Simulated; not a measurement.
## Hf4GeSi4O16: molecular dynamics (part 1 of 5)

Hf4GeSi4O16 (defect cell, 25 atoms in the cell), computed with DFT PBE, scalar-relativistic, plane waves, PAW, PAW set soft_1, no spin polarisation.

The structure derives from an entry of the Crystallography Open Database. It belongs to a series of runs on one base structure; here: dynamics from the last frame of the run before. Figures and captions count atoms from 1; the log counts them from 0 in places.

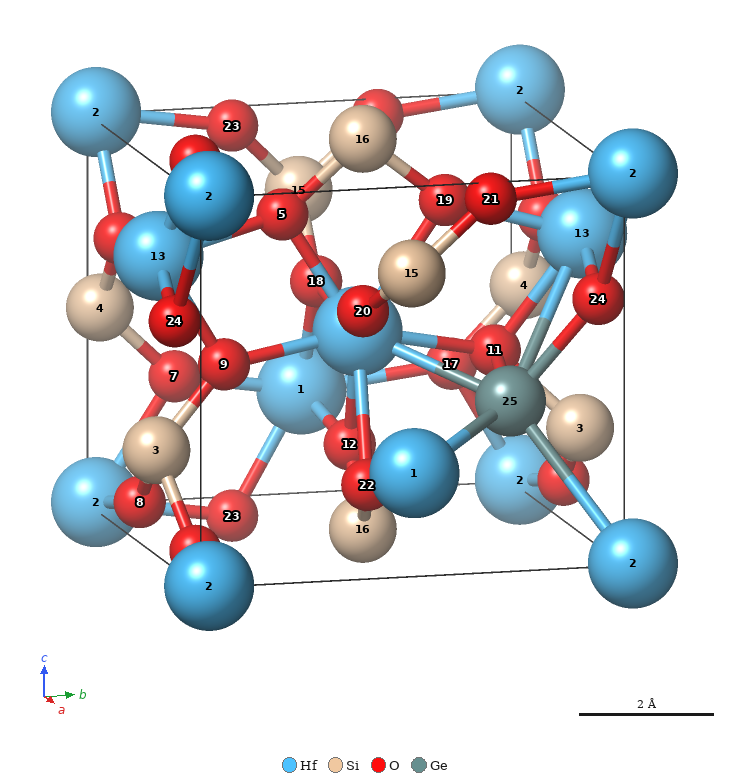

Figure 1. The structure as given in the input (ball-and-stick view of the cell of the calculation, seen slightly off an axis; atoms are numbered from 1 in the order of the input). An atom can appear more than once, as a periodic image.

Results in brief

| quantity | value |
| --- | --- |
| outcome | finished |
| mean temperature over the second half | 851 K |
| trajectory | 220 steps, 330 fs |
| ensemble | nvt_nose_hoover |
| temperature in the input | 840.0 K |
| time step | 1.5 fs |
| electrons treated | 230 |
| potential energy (free energy of the electrons) (last step) | −78831.0571 eV |
| Fermi energy (last step) | 14.050 eV |
| largest force (length of the vector) (last step) | 4.344 eV/Å |
| hardware | 2 threads of Arm Neoverse V1, 24 GiB of memory available, shared host |
| wall time | 30 min (CPU time 60 min) |
| peak memory | 1 GiB |

Remarks

The input asks for low accuracy. Spin–orbit coupling is left out, which matters for Hf. The k-point mesh is coarse for a cell of this size, so the results may not be converged. So short a trajectory is not equilibrated.

The input
```yaml
accuracy: low
crystal:
  lattice:
    - [6.5725, 0.0, 0.0]
    - [0.0, 6.5725, 0.0]
    - [0.0, 0.0, 5.9632]
  atoms:
    - { symbol: Hf, position: [0.02529162, 0.4978611, 0.27092602] }
    - { symbol: Hf, position: [0.02451864, 0.01372301, 0.00967014] }
    - { symbol: Si, position: [0.53164803, 0.02066949, 0.25131071] }
    - { symbol: Si, position: [0.05128781, 0.01556926, 0.51404231] }
    - { symbol: O, position: [0.44832681, 0.34030228, 0.8194845] }
    - { symbol: O, position: [0.69512864, 0.06925092, 0.02544222] }
    - { symbol: O, position: [0.05289892, 0.19116905, 0.32804597] }
    - { symbol: O, position: [0.34705086, 0.03062181, 0.07795955] }
    - { symbol: O, position: [0.51295666, 0.18544854, 0.45787782] }
    - { symbol: O, position: [0.20002528, 0.0224466, 0.72321469] }
    - { symbol: O, position: [0.44813893, 0.84154961, 0.4420151] }
    - { symbol: O, position: [0.32947809, 0.53090264, 0.1938616] }
    - { symbol: Hf, position: [0.51554481, 0.02989667, 0.74558785] }
    - { symbol: Hf, position: [0.49151894, 0.50623025, 0.51982684] }
    - { symbol: Si, position: [-0.00866964, 0.50067248, 0.77541988] }
    - { symbol: Si, position: [0.50807889, 0.51415741, 0.01612772] }
    - { symbol: O, position: [0.08317753, 0.83672785, 0.32985067] }
    - { symbol: O, position: [0.17793801, 0.4921706, 0.5814556] }
    - { symbol: O, position: [0.50904252, 0.70751306, 0.84825469] }
    - { symbol: O, position: [0.7917465, 0.43887989, 0.63952615] }
    - { symbol: O, position: [-0.0216827, 0.69076259, 0.95344161] }
    - { symbol: O, position: [0.70625895, 0.47191836, 0.17418401] }
    - { symbol: O, position: [0.04594354, 0.32911031, 0.96144566] }
    - { symbol: O, position: [0.83370213, -0.01667706, 0.64880781] }
    - { symbol: Ge, position: [0.75146844, 0.79763496, 0.37987172] }
basis:
  ecutwfc: 420.0
kpoints:
  mp_grid: { grid: [2, 2, 2] }
hamiltonian:
  xc: pbe
  pseudopotentials: { kind: paw, paw: { folder: soft_1 } }
scf:
  occupations: { method: fermi_dirac, width: 0.02 }
  lower_state_search: "off"
md:
  timestep: 1.5
  n_steps: 220
  ensemble: nvt_nose_hoover
  temperature: 840.0
  initial_velocities: maxwell_boltzmann
  seed: 282764
  nose_hoover: { tau: 100.0, chain_length: 3 }
```

Run as:
```bash
dft run input.yaml --threads 2 --pin off --max-ram 5120MiB --backend cpu --events-out ev --progress --plain --runs-dir out
```

Log
```
Warning: md: disabling space-group detection — thermal motion breaks the input geometry's symmetry, so no spatial operation reduces the k-mesh or symmetrises the density; time reversal is kept, so that k and −k are solved as one point where they differ and the mesh holds both, and exact exchange and, on two spinor components, a DFT+U term hold to it where the run has them: on two components no moment then forms, and a state that bears one, which a typed moment (crystal.atoms[].spin; refused beside efield: under a hybrid functional) reaches, can lie lower, under hf by electronvolts; crystal.symmetry.detect: false (a key that needs symmetry detection or time reversal refuses this as the deck is read) with time_reversal: false beside it drops time reversal too
Engine: dft, aarch64-unknown-linux-gnu
Pseudopotentials: kind: paw
Pseudopotential: Hf, paw, valence charge 26, recommended cutoff 420 eV (normal), [file]
Pseudopotential: Si, paw, valence charge 4, recommended cutoff 420 eV (normal), [file]
Pseudopotential: O, paw, valence charge 6, recommended cutoff 420 eV (normal), [file]
Pseudopotential: Ge, paw, valence charge 14, recommended cutoff 420 eV (normal), [file]
Functional definition: PBE
  parameter kappa = 0.804
  parameter beta = 0.06672455060314922
  exchange = pbe_x(kappa = kappa, mu = beta*pi^2/3)
  correlation = pbe_c(beta = beta)
Crystal: 25 atoms, lattice volume = 257.597 Å³
Basis set: ecut = 420 eV, 5047 PW (Γ), exchange–correlation on 90×90×80 points (8 copies of the dense FFT grid, shifted against one another)
Bands: 140, of which v1, the nominal top of the filled ones, is band 115 counted from 1 (114 counted from 0)
Symmetry: 1 space group operations
k-points: 8
Non-local potential: Hf, projectors of the file, l = 0: 3, l = 1: 2, l = 2: 2, l = 3: 3
Non-local potential: Si, projectors of the file, l = 0: 2, l = 1: 2, l = 2: 1
Non-local potential: O, projectors of the file, l = 0: 2, l = 1: 2, l = 2: 1
Non-local potential: Ge, projectors of the file, l = 0: 2, l = 1: 2, l = 2: 3, l = 3: 1
PAW form: soft (Blöchl's): semilocal exchange-correlation on the pseudo side does not see the compensation charge
PAW one-centre angular grid: Hf, 590 points (default); XC on 64 Gauss nodes
PAW one-centre angular grid: Si, 110 points (default); XC on 64 Gauss nodes
PAW one-centre angular grid: O, 110 points (default); XC on 64 Gauss nodes
PAW one-centre angular grid: Ge, 590 points (default); XC on 64 Gauss nodes
Initial density: superposition of atomic densities (chi_scale 0.1, normalization cell, long waves kept (reshape's long-wave potential 0.18 eV rms))
Initial wavefunctions: pseudopotential atomic-orbital guess
Functional: x = pbe(κ = 0.804, μ = 0.2195149727645171), c = pbe(β = 0.06672455060314922)
SCF iter   1: F=—  HF=-78848.077103 eV  |F-HF|=—  |Δ(HF+E_count)|=         —  Δρ=1.13e-1  dr2=5.27e1  ethr=3.10e-3  ⟨swp⟩=6.0  Hψ=4246  notcnv=0  defer=40
preconditioner: auto → Resta (q_TF=auto, 2.677 Å⁻¹)  ε∞=5.0  [insulator: Δε(μ)=0.811 eV  Ē_g=16.319 eV  σ=0.020 eV  W_gap=1.00  n_scr=80 (ndim 8)  ℏωp=32.6 eV  f_vac=0.000  D(μ)=0.00/eV (n_scr^D=0)  ε∞_Penn≈5.0]
SCF iter   2: F=—  HF=-78836.374943 eV  |F-HF|=—  |Δ(HF+E_count)|=    1.17e1  Δρ=5.52e-2  dr2=1.41e1  ethr=3.10e-3  ⟨swp⟩=3.0  Hψ=2324  notcnv=0  defer=142
SCF iter   3: F=—  HF=-78832.756456 eV  |F-HF|=—  |Δ(HF+E_count)|=    3.62e0  Δρ=1.88e-2  dr2=1.50e0  ethr=3.10e-3  ⟨swp⟩=3.6  Hψ=1721  notcnv=0  defer=142
SCF iter   4: F=—  HF=-78831.739109 eV  |F-HF|=—  |Δ(HF+E_count)|=    1.02e0  Δρ=1.14e-2  dr2=2.82e-1  ethr=6.54e-4  ⟨swp⟩=3.1  Hψ=2286  notcnv=0  defer=151
SCF iter   5: F=—  HF=-78831.789549 eV  |F-HF|=—  |Δ(HF+E_count)|=   5.04e-2  Δρ=3.40e-3  dr2=2.50e-2  ethr=1.22e-4  ⟨swp⟩=3.8  Hψ=1996  notcnv=0  defer=151
SCF iter   6: F=—  HF=-78831.786596 eV  |F-HF|=—  |Δ(HF+E_count)|=   2.95e-3  Δρ=8.93e-4  dr2=2.60e-3  ethr=1.09e-5  ⟨swp⟩=2.0  Hψ=2129  notcnv=0  defer=151
SCF iter   7: F=—  HF=-78831.787606 eV  |F-HF|=—  |Δ(HF+E_count)|=   1.01e-3  Δρ=4.65e-4  dr2=6.94e-4  ethr=1.13e-6  ⟨swp⟩=2.0  Hψ=1904  notcnv=0  defer=151
SCF iter   8: F=—  HF=-78831.787832 eV  |F-HF|=—  |Δ(HF+E_count)|=   2.26e-4  Δρ=2.31e-4  dr2=1.57e-4  ethr=3.02e-7  ⟨swp⟩=2.0  Hψ=1873  notcnv=0  defer=151
SCF iter   9: F=—  HF=-78831.787855 eV  |F-HF|=—  |Δ(HF+E_count)|=   2.28e-5  Δρ=6.92e-5  dr2=1.41e-5  ethr=6.83e-8  ⟨swp⟩=2.0  Hψ=1889  notcnv=0  defer=151
SCF iter  10: F=—  HF=-78831.787364 eV  |F-HF|=—  |Δ(HF+E_count)|=   4.91e-4  Δρ=3.74e-5  dr2=4.41e-6  ethr=6.13e-9  ⟨swp⟩=3.0  Hψ=1934  notcnv=0  defer=151
SCF iter  11: F=—  HF=-78831.787365 eV  |F-HF|=—  |Δ(HF+E_count)|=   1.29e-6  Δρ=2.02e-5  dr2=1.51e-6  ethr=1.92e-9  ⟨swp⟩=2.0  Hψ=1889  notcnv=0  defer=151
SCF iter  12: F=—  HF=-78831.787366 eV  |F-HF|=—  |Δ(HF+E_count)|=   7.70e-7  Δρ=7.57e-6  dr2=1.76e-7  ethr=6.57e-10  ⟨swp⟩=2.0  Hψ=1889  notcnv=0  defer=151
SCF iter  13: F=—  HF=-78831.787366 eV  |F-HF|=—  |Δ(HF+E_count)|=   3.07e-8  Δρ=2.73e-6  dr2=3.07e-8  ethr=7.67e-11  ⟨swp⟩=2.6  Hψ=1910  notcnv=0  defer=151
SCF iter  14: F=-78831.787366 eV  HF=-78831.787366 eV  |F-HF|=2.40e-9  |Δ(HF+E_count)|=   1.18e-9  Δρ=1.43e-6  dr2=7.06e-9  ethr=1.09e-11  ⟨swp⟩=5.0  Hψ=3883  notcnv=0
SCF 1 converged in 14 iterations: F = -78831.787366 eV  dr2 = 7.06e-9
  greatest PAW one-centre occupation: 0.999 electrons in one spin orbital (limit 2), on the Hf atom at site 1 (counted from 0), in its partial waves of l = 0
md step     0: t =     0.00 fs  T =   840.0 K  F+E_penalty+E_count = -78831.78736613 eV  E_kin = 2.605882 eV  conserved = -78829.18148455 eV  (14 SCF iters)
Initial density: handed on by an earlier stage of this run
Initial wavefunctions: those handed on with the density
iter 1 solved again at ethr=9.56e-6 eV; its pass at ethr=3.10e-3 eV (dr2=2.20e-2 eV) is discarded
SCF iter   1: F=—  HF=-78831.900989 eV  |F-HF|=—  |Δ(HF+E_count)|=         —  Δρ=3.39e-3  dr2=2.11e-2  ethr=9.56e-6  ⟨swp⟩=3.6  Hψ=5118  notcnv=0
preconditioner: auto → Resta (q_TF=auto, 2.677 Å⁻¹)  ε∞=4.7  [insulator: Δε(μ)=1.430 eV  Ē_g=17.819 eV  σ=0.020 eV  W_gap=1.00  n_scr=80 (ndim 8)  ℏωp=34.5 eV  f_vac=0.028  D(μ)=0.00/eV (n_scr^D=0)  ε∞_Penn≈4.7]
SCF iter   2: F=—  HF=-78831.896122 eV  |F-HF|=—  |Δ(HF+E_count)|=   4.87e-3  Δρ=1.60e-3  dr2=5.06e-3  ethr=9.16e-6  ⟨swp⟩=2.2  Hψ=1962  notcnv=0
SCF iter   3: F=—  HF=-78831.894925 eV  |F-HF|=—  |Δ(HF+E_count)|=   1.20e-3  Δρ=6.42e-4  dr2=8.10e-4  ethr=2.20e-6  ⟨swp⟩=2.0  Hψ=1958  notcnv=0
SCF iter   4: F=—  HF=-78831.894777 eV  |F-HF|=—  |Δ(HF+E_count)|=   1.48e-4  Δρ=1.58e-4  dr2=6.17e-5  ethr=3.52e-7  ⟨swp⟩=2.0  Hψ=1848  notcnv=0
SCF iter   5: F=—  HF=-78831.894550 eV  |F-HF|=—  |Δ(HF+E_count)|=   2.27e-4  Δρ=6.57e-5  dr2=1.04e-5  ethr=2.68e-8  ⟨swp⟩=2.0  Hψ=2024  notcnv=0
SCF iter   6: F=—  HF=-78831.894341 eV  |F-HF|=—  |Δ(HF+E_count)|=   2.08e-4  Δρ=2.70e-5  dr2=1.77e-6  ethr=4.51e-9  ⟨swp⟩=2.0  Hψ=2032  notcnv=0
SCF iter   7: F=—  HF=-78831.894342 eV  |F-HF|=—  |Δ(HF+E_count)|=   6.81e-7  Δρ=1.70e-5  dr2=6.17e-7  ethr=7.69e-10  ⟨swp⟩=2.0  Hψ=2032  notcnv=0
SCF iter   8: F=—  HF=-78831.894342 eV  |F-HF|=—  |Δ(HF+E_count)|=   8.48e-8  Δρ=4.06e-6  dr2=3.60e-8  ethr=2.68e-10  ⟨swp⟩=2.0  Hψ=1852  notcnv=0
[...]
md step     1: t =     1.50 fs  T =   874.3 K  F+E_penalty+E_count = -78831.89434198 eV  E_kin = 2.712308 eV  conserved = -78829.18202762 eV  (9 SCF iters)
[... from here on the SCF iterations and repeated set-up lines of each step are left out, up to the last step ...]
md step     2: t =     3.00 fs  T =   882.6 K  F+E_penalty+E_count = -78831.91956054 eV  E_kin = 2.737979 eV  conserved = -78829.18152414 eV  (9 SCF iters)
md step     3: t =     4.50 fs  T =   866.8 K  F+E_penalty+E_count = -78831.86952916 eV  E_kin = 2.689013 eV  conserved = -78829.18034903 eV  (9 SCF iters)
md step     4: t =     6.00 fs  T =   832.6 K  F+E_penalty+E_count = -78831.76217366 eV  E_kin = 2.583044 eV  conserved = -78829.17882206 eV  (9 SCF iters)
md step     5: t =     7.50 fs  T =   787.9 K  F+E_penalty+E_count = -78831.62171753 eV  E_kin = 2.444130 eV  conserved = -78829.17715809 eV  (5 SCF iters)
md step     6: t =     9.00 fs  T =   741.0 K  F+E_penalty+E_count = -78831.47480823 eV  E_kin = 2.298748 eV  conserved = -78829.17558068 eV  (4 SCF iters)
md step     7: t =    10.50 fs  T =   700.0 K  F+E_penalty+E_count = -78831.34645268 eV  E_kin = 2.171595 eV  conserved = -78829.17444878 eV  (4 SCF iters)
md step     8: t =    12.00 fs  T =   670.4 K  F+E_penalty+E_count = -78831.25425099 eV  E_kin = 2.079893 eV  conserved = -78829.17417400 eV  (4 SCF iters)
md step     9: t =    13.50 fs  T =   653.6 K  F+E_penalty+E_count = -78831.20233597 eV  E_kin = 2.027650 eV  conserved = -78829.17490490 eV  (4 SCF iters)
md step    10: t =    15.00 fs  T =   646.0 K  F+E_penalty+E_count = -78831.17948103 eV  E_kin = 2.004004 eV  conserved = -78829.17629268 eV  (9 SCF iters)
md step    11: t =    16.50 fs  T =   641.0 K  F+E_penalty+E_count = -78831.16452838 eV  E_kin = 1.988505 eV  conserved = -78829.17763942 eV  (5 SCF iters)
md step    12: t =    18.00 fs  T =   632.2 K  F+E_penalty+E_count = -78831.13691434 eV  E_kin = 1.961223 eV  conserved = -78829.17831152 eV  (4 SCF iters)
md step    13: t =    19.50 fs  T =   616.3 K  F+E_penalty+E_count = -78831.08630192 eV  E_kin = 1.912065 eV  conserved = -78829.17806169 eV  (4 SCF iters)
md step    14: t =    21.00 fs  T =   594.6 K  F+E_penalty+E_count = -78831.01644938 eV  E_kin = 1.844565 eV  conserved = -78829.17710605 eV  (4 SCF iters)
md step    15: t =    22.50 fs  T =   571.5 K  F+E_penalty+E_count = -78830.94205946 eV  E_kin = 1.772875 eV  conserved = -78829.17599449 eV  (4 SCF iters)
md step    16: t =    24.00 fs  T =   552.4 K  F+E_penalty+E_count = -78830.88050385 eV  E_kin = 1.713757 eV  conserved = -78829.17534350 eV  (4 SCF iters)
md step    17: t =    25.50 fs  T =   540.8 K  F+E_penalty+E_count = -78830.84255287 eV  E_kin = 1.677657 eV  conserved = -78829.17549711 eV  (4 SCF iters)
md step    18: t =    27.00 fs  T =   536.4 K  F+E_penalty+E_count = -78830.82730238 eV  E_kin = 1.663890 eV  conserved = -78829.17626527 eV  (4 SCF iters)
md step    19: t =    28.50 fs  T =   536.2 K  F+E_penalty+E_count = -78830.82502102 eV  E_kin = 1.663423 eV  conserved = -78829.17697184 eV  (4 SCF iters)
md step    20: t =    30.00 fs  T =   537.7 K  F+E_penalty+E_count = -78830.82693973 eV  E_kin = 1.668200 eV  conserved = -78829.17692157 eV  (8 SCF iters)
md step    21: t =    31.50 fs  T =   541.6 K  F+E_penalty+E_count = -78830.83500461 eV  E_kin = 1.680235 eV  conserved = -78829.17605693 eV  (5 SCF iters)
md step    22: t =    33.00 fs  T =   551.8 K  F+E_penalty+E_count = -78830.86225550 eV  E_kin = 1.711783 eV  conserved = -78829.17519154 eV  (4 SCF iters)
md step    23: t =    34.50 fs  T =   571.9 K  F+E_penalty+E_count = -78830.92094934 eV  E_kin = 1.774135 eV  conserved = -78829.17534557 eV  (4 SCF iters)
md step    24: t =    36.00 fs  T =   600.9 K  F+E_penalty+E_count = -78831.00804700 eV  E_kin = 1.864103 eV  conserved = -78829.17673582 eV  (5 SCF iters)
md step    25: t =    37.50 fs  T =   632.1 K  F+E_penalty+E_count = -78831.10204771 eV  E_kin = 1.960993 eV  conserved = -78829.17859377 eV  (5 SCF iters)
md step    26: t =    39.00 fs  T =   656.5 K  F+E_penalty+E_count = -78831.17388445 eV  E_kin = 2.036722 eV  conserved = -78829.17991287 eV  (4 SCF iters)
md step    27: t =    40.50 fs  T =   667.3 K  F+E_penalty+E_count = -78831.20180872 eV  E_kin = 2.070015 eV  conserved = -78829.18012924 eV  (4 SCF iters)
md step    28: t =    42.00 fs  T =   662.5 K  F+E_penalty+E_count = -78831.18037523 eV  E_kin = 2.055312 eV  conserved = -78829.17923318 eV  (4 SCF iters)
md step    29: t =    43.50 fs  T =   645.8 K  F+E_penalty+E_count = -78831.12106384 eV  E_kin = 2.003565 eV  conserved = -78829.17763701 eV  (5 SCF iters)
md step    30: t =    45.00 fs  T =   624.2 K  F+E_penalty+E_count = -78831.04619209 eV  E_kin = 1.936336 eV  conserved = -78829.17602545 eV  (8 SCF iters)
md step    31: t =    46.50 fs  T =   604.7 K  F+E_penalty+E_count = -78830.97869441 eV  E_kin = 1.875880 eV  conserved = -78829.17507413 eV  (4 SCF iters)
md step    32: t =    48.00 fs  T =   591.7 K  F+E_penalty+E_count = -78830.93210078 eV  E_kin = 1.835491 eV  conserved = -78829.17506885 eV  (4 SCF iters)
md step    33: t =    49.50 fs  T =   585.2 K  F+E_penalty+E_count = -78830.90627431 eV  E_kin = 1.815384 eV  conserved = -78829.17572568 eV  (4 SCF iters)
md step    34: t =    51.00 fs  T =   582.3 K  F+E_penalty+E_count = -78830.89139991 eV  E_kin = 1.806420 eV  conserved = -78829.17642702 eV  (4 SCF iters)
md step    35: t =    52.50 fs  T =   579.8 K  F+E_penalty+E_count = -78830.87695837 eV  E_kin = 1.798631 eV  conserved = -78829.17664516 eV  (4 SCF iters)
md step    36: t =    54.00 fs  T =   576.6 K  F+E_penalty+E_count = -78830.85960951 eV  E_kin = 1.788847 eV  conserved = -78829.17621002 eV  (4 SCF iters)
md step    37: t =    55.50 fs  T =   574.8 K  F+E_penalty+E_count = -78830.84574279 eV  E_kin = 1.783213 eV  conserved = -78829.17537125 eV  (4 SCF iters)
md step    38: t =    57.00 fs  T =   578.1 K  F+E_penalty+E_count = -78830.84762012 eV  E_kin = 1.793456 eV  conserved = -78829.17470710 eV  (4 SCF iters)
md step    39: t =    58.50 fs  T =   589.4 K  F+E_penalty+E_count = -78830.87463127 eV  E_kin = 1.828419 eV  conserved = -78829.17485572 eV  (4 SCF iters)
md step    40: t =    60.00 fs  T =   607.6 K  F+E_penalty+E_count = -78830.92388436 eV  E_kin = 1.885014 eV  conserved = -78829.17611633 eV  (9 SCF iters)
md step    41: t =    61.50 fs  T =   626.7 K  F+E_penalty+E_count = -78830.97602594 eV  E_kin = 1.944232 eV  conserved = -78829.17819976 eV  (5 SCF iters)
md step    42: t =    63.00 fs  T =   636.8 K  F+E_penalty+E_count = -78830.99991432 eV  E_kin = 1.975655 eV  conserved = -78829.18032063 eV  (4 SCF iters)
md step    43: t =    64.50 fs  T =   628.4 K  F+E_penalty+E_count = -78830.96494270 eV  E_kin = 1.949507 eV  conserved = -78829.18143302 eV  (4 SCF iters)
md step    44: t =    66.00 fs  T =   597.3 K  F+E_penalty+E_count = -78830.85741721 eV  E_kin = 1.852843 eV  conserved = -78829.18046409 eV  (6 SCF iters)
md step    45: t =    67.50 fs  T =   549.6 K  F+E_penalty+E_count = -78830.69639953 eV  E_kin = 1.704872 eV  conserved = -78829.17695310 eV  (5 SCF iters)
```
